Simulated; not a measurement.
# BeS (F-43m): thermal expansion from first principles, part 4 of 4

Wanted: α(T), C_P(T) and B(T) of BeS in the quasi-harmonic approximation.

What experiment has found for this phase:
- heat capacity C_P per formula unit 34.2 J/mol/K and bulk modulus 105 GPa near room temperature (given in “High-Throughput Prediction of Finite-Temperature Properties using the Quasi-Harmonic Approximation”, 2016, arXiv:1603.06924)

DFT LDA, scalar-relativistic, plane waves, PAW (the session's first sound run).

So far, isothermal bulk modulus at 298 K (GPa): step 5 (phonons on strained cells, functional LDA, q-mesh 2×2×2) 98.3; step 7 (q-mesh 4×4×4) 98.2. Also principal linear expansion coefficients at 298 K (× 1e-6/K): step 5 5.23; step 7 5.90.

The database entry behind the starting cell differs from later determinations by our own check (0.1 to 0.3 % short, probably kX units), so it need not match the best structure at ambient conditions.

## Step 9: Phonons on strained cells, q-mesh 4×4×4 (run 2)

Level of this step: DFT PBE, scalar-relativistic, plane waves, PAW.

The study relaxes the crystal at several strains, solves the phonons on some of them and minimises the free energy at each temperature (static energy, vibrations, the electrons in a metal, and PV under a set pressure); the q-mesh sets how far the force constants reach.

The input, input.yaml:

```yaml
crystal:
  lattice:
    - [0.0, 2.4379882998, 2.4379882998]
    - [2.4379882998, 0.0, 2.4379882998]
    - [2.4379882998, 2.4379882998, 0.0]
  atoms:
    - { symbol: Be, position: [0.0, 0.0, 0.0] }
    - { symbol: S, position: [0.25, 0.25, 0.25] }
kpoints:
  mp_grid: { grid: [8, 8, 8] }
hamiltonian:
  xc: pbe
scf:
  occupations: { method: fixed }
output:
  eigenvalues: true
phonons:
  method: dfpt
  qmesh: [4, 4, 4]
  temperatures: { t_max: 800.0, t_step: 50 }
  thermal_expansion: {}
```

On the command line:

```
dft run input.yaml --threads 4 --pin off --max-ram 16384MiB --backend cpu --events-out ev --progress --plain --runs-dir out
```

Numbers of over 12 decimals in the logs are rounded to 6 here.

Output:

```text
[...]
Crystal: 2 atoms, lattice volume = 28.982 Å³
Basis set: ecut = 487.2 eV, 725 PW (Γ), exchange–correlation on 50×50×50 points (8 copies of the dense FFT grid, shifted against one another)
Bands: 8, of which v1, the nominal top of the filled ones, is band 4 counted from 1 (3 counted from 0)
Symmetry: 24 space group operations
[...]
vibrations' free energy: its fit passes through its cells
  the electrons' free energy at temperature is not in it: every band gap is over 0.83 eV
  free energies summed between the sampled wave vectors
[...]
the FFT grids of the static calculations differ: 25 × 25 × 25, 27 × 27 × 27
  band gaps on the cells' k-points are 3.079 to 3.258 eV
[key lines of the parts left out:]
SCF converged after 7 iterations
Free energy (F): -996.965722 eV
Fermi energy:    5.156922 eV
P = ⅓ Tr σ = 0.0099 GPa (0.099 kbar)
```

Elapsed: 2 min, on 4 threads of Arm Neoverse V2, shared host; peak memory 0.7 GiB; 7.7 min of CPU time.

Changing the level of theory (LDA → PBE) takes the volume expansion at 298 K from 17.7 to 20.7 × 10⁻⁶/K and B_T from 98.2 to 89.0 GPa.

## Step 10: Side by side

Times are for 4 threads of Arm Neoverse V2, shared host. The series side by side:

| no. | functional | cutoff (eV) | k-mesh | q-mesh | method | pressure (GPa) | volume expansion coefficient at 298 K (1e-6/K) | C_P at 298 K (J/mol-atom/K) | isothermal bulk modulus at 298 K (GPa) | time | memory (GiB) |
| --- | --- | --- | --- | --- | --- | --- | --- | --- | --- | --- | --- |
| 1 | lda | 487.2 | 8×8×8 | 2×2×2 | dfpt | 0 | 15.70 | 17.84 | 98.25 | 31 s | 0.48 |
| 2 | lda | 487.2 | 8×8×8 | 4×4×4 | dfpt | 0 | 17.70 | 17.92 | 98.21 | 1.7 min | 0.67 |
| 3 | pbe | 487.2 | 8×8×8 | 4×4×4 | dfpt | 0 | 20.66 | 18.44 | 88.97 | 2 min | 0.70 |

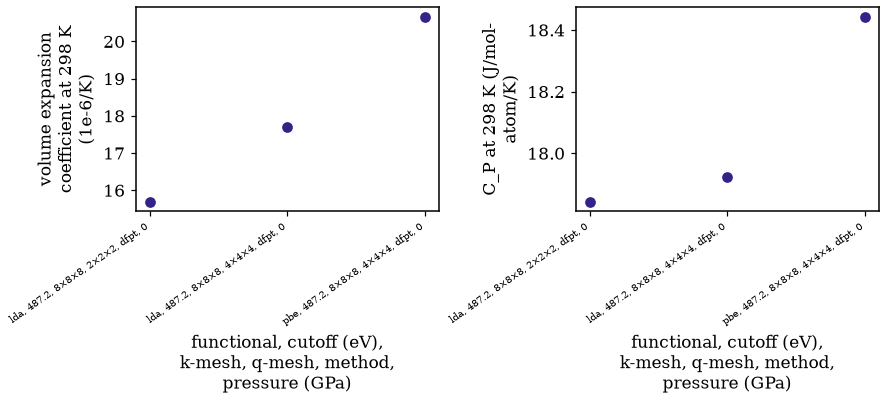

The series as plots.

The runs together, line volume. Expansion coefficient, volume against temperature; values in 1e-6/K:

| temperature (K) | lda, 487.2, 8×8×8, 2×2×2, dfpt, 0 | lda, 487.2, 8×8×8, 4×4×4, dfpt, 0 | pbe, 487.2, 8×8×8, 4×4×4, dfpt, 0 |
| --- | --- | --- | --- |
| 0 | 0 | 0 | 0 |
| 50 | -0.04 | 0.31 | 0.43 |
| 100 | 1.17 | 2.25 | 2.99 |
| 150 | 4.66 | 6.21 | 7.91 |
| 200 | 8.94 | 10.8 | 13.2 |
| 250 | 12.8 | 14.7 | 17.5 |
| 298 | 15.7 | 17.7 | 20.7 |
| 300 | 15.8 | 17.8 | 20.8 |
| 350 | 18.1 | 20.2 | 23.2 |
| 400 | 19.9 | 22.0 | 25.1 |
| 450 | 21.4 | 23.4 | 26.6 |
| 500 | 22.5 | 24.6 | 27.8 |
| 550 | 23.4 | 25.5 | 28.8 |
| 600 | 24.2 | 26.3 | 29.6 |
| 650 | 24.9 | 27.0 | 30.4 |
| 700 | 25.4 | 27.6 | 31.0 |
| 750 | 26.0 | 28.1 | 31.6 |
| 800 | 26.4 | 28.6 | 32.1 |

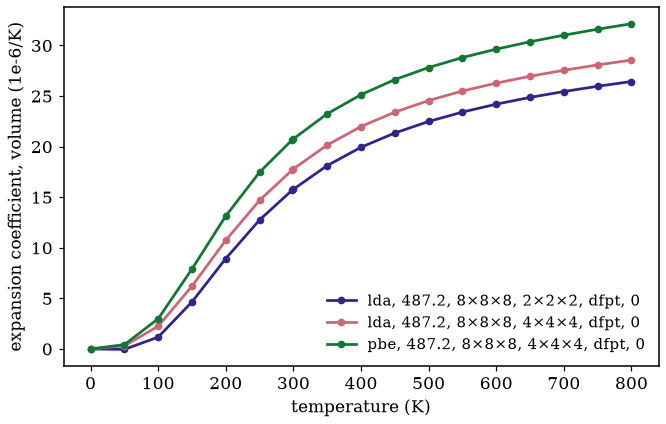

Expansion coefficient, volume against temperature.

The runs together, line C_P. Table of heat capacity, C_P by temperature; values in J/mol-atom/K:

| temperature (K) | lda, 487.2, 8×8×8, 2×2×2, dfpt, 0 | lda, 487.2, 8×8×8, 4×4×4, dfpt, 0 | pbe, 487.2, 8×8×8, 4×4×4, dfpt, 0 |
| --- | --- | --- | --- |
| 0 | 0 | 0 | 0 |
| 50 | 1.37 | 1.17 | 1.17 |
| 100 | 5.62 | 5.42 | 5.57 |
| 150 | 9.66 | 9.60 | 10.0 |
| 200 | 13.1 | 13.2 | 13.7 |
| 250 | 15.9 | 15.9 | 16.5 |
| 298 | 17.8 | 17.9 | 18.4 |
| 300 | 17.9 | 18.0 | 18.5 |
| 350 | 19.4 | 19.5 | 20.0 |
| 400 | 20.6 | 20.6 | 21.0 |
| 450 | 21.4 | 21.5 | 21.9 |
| 500 | 22.1 | 22.2 | 22.5 |
| 550 | 22.6 | 22.7 | 23.0 |
| 600 | 23.0 | 23.1 | 23.4 |
| 650 | 23.4 | 23.5 | 23.7 |
| 700 | 23.7 | 23.8 | 24.0 |
| 750 | 23.9 | 24.0 | 24.2 |
| 800 | 24.1 | 24.2 | 24.4 |

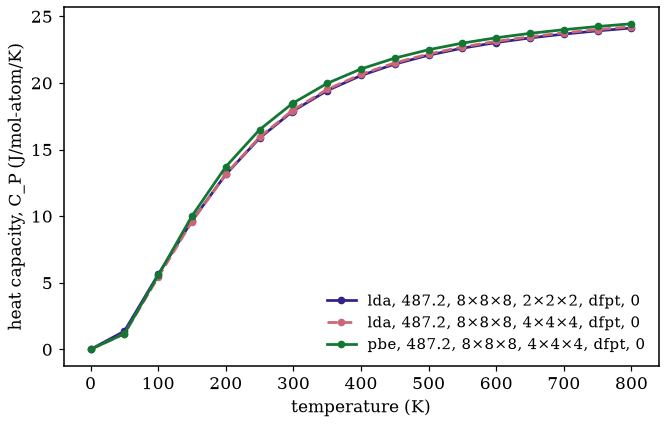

Heat capacity, C_P against temperature.

## Step 11: Summary of results

```yaml
settings_of_these_figures: PBE, 487.2 eV, k 8×8×8, q 4×4×4
volume_expansion_coefficient_at_298_k: 20.66 1e-6/K
c_p_at_298_k: 18.44 J/mol-atom/K
entropy_at_298_k: 15.44 J/mol-atom/K
isothermal_bulk_modulus_at_298_k: 88.97 GPa
grueneisen_parameter_at_298_k: 0.8864
volume_at_298_k: 14.68 Å³/atom
principal_linear_expansion_coefficients_at_298_k: 6.888, 6.888, 6.888 1e-6/K
```

What this shows: Near room temperature BeS expands by 20.7 × 10⁻⁶/K in volume by PBE, with C_P = 18.4 J/(mol K) per mole of atoms and B_T = 89.0 GPa. C_P at room temperature is 74 % of the classical 3R an atom, so the stiffest modes are still partly frozen out. A measured bulk modulus near room temperature is 105 GPa (arXiv:1603.06924); the calculated 89.0 GPa differs by -15 %. The table does not say whether its value is isothermal or adiabatic. A measured heat capacity per formula unit near room temperature is 34.2 J/mol/K (arXiv:1603.06924); the calculated 36.9 J/mol/K differs by +8 %. The levels of theory differ by up to 3.0 × 10⁻⁶/K in the volume expansion at 298 K. The interpolation has no quadrupole term, so branches near the zone centre are less sure, since this crystal has sites that are not centres of inversion.

[Logs are printed without paths, hosts, clocks, repeated set-up lines and the standing remarks that a program may print on its own settings, such as how far it seeks lower states.]

[Hosts, paths, dates, database ids (printed as entryN), source tags and the programs' standing remarks are cut or masked in the printed files.]

[A step with changed settings may run another functional than the one named; its input shows which.]
